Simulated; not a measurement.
Ni

The calculation's input:

```
crystal:
  lattice:
    - [-1.4001489781, 1.4001489781, 1.4001489781]
    - [1.4001489781, -1.4001489781, 1.4001489781]
    - [2.8002979563, 2.8002979563, 0.0]
  atoms:
    - { symbol: Ni, position: [0.0, 0.0, 0.0], spin: 0.64 }
    - { symbol: Ni, position: [0.5, 0.5, 0.5], spin: 0.64 }
basis:
  ecutwfc: 520.0
kpoints:
  mp_grid: { grid: [20, 20, 12] }
hamiltonian:
  xc: pbe
  pseudopotentials: { kind: paw, paw: { folder: soft_1 } }
scf:
  occupations: { method: gaussian, width: 0.15 }
output:
  forces: true
  stress: true
  eigenvalues: true
  populations: true
  write_density: true
  write_potential: true
  elf: true
  volumetric_format: npy
magnetization:
  spin_polarized: true
```

Run with:

```sh
dft run input.yaml --threads 2 --pin off --max-ram 4096MiB --backend cpu --events-out ev --progress --plain --runs-dir out
```

Space group Im-3m; a structure from a database of computed crystals, not necessarily the ambient phase; the SCF solution may not be the lowest one; PAW files of the earlier set (soft_1); spin-polarised.

Level of theory: DFT PBE, scalar-relativistic, plane waves, PAW.

**What can the converged valence pseudo-density, electron localisation function and spin density tell about the bonding?**

Ni–Ni (2.43 Å): the density is about 0.36 e/Å³ at the midpoint; the ELF is about 0.25 at the midpoint (no localised pair shows between them).
The spin density sits on Ni: +0.6 μB (×2) in one cell of 2 atoms: parallel moments (a ferromagnetic arrangement) in this solution. The cell of the calculation (2 atoms) carries 1.1 μB of net spin moment.

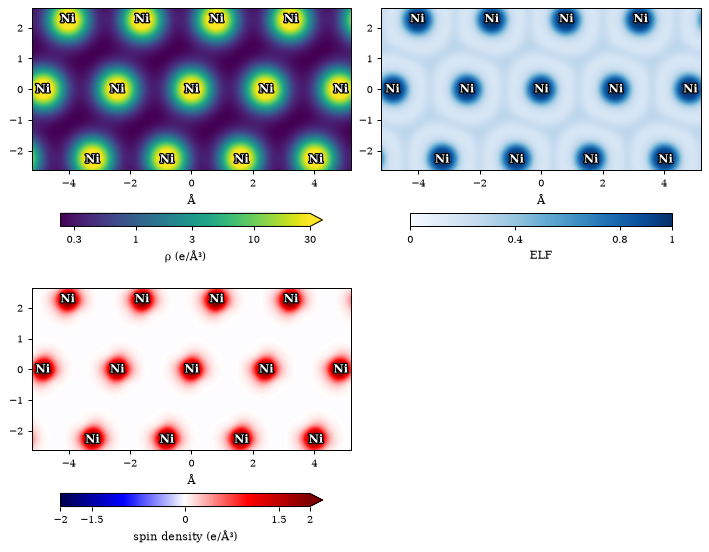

Computed valence pseudo-density, electron localisation function and spin density on the (101̄) plane of the calculation cell, in this order. 

Core electrons are frozen (PAW), and the valence fields are smoothed inside the atomic spheres.

Timing: the PBE single point behind this (2 atoms in its input) took 55 s of wall time on 2 threads of Arm Neoverse V1, with a peak memory of 0.96 GiB. The host was shared, so the time is rough. The program was a development build.
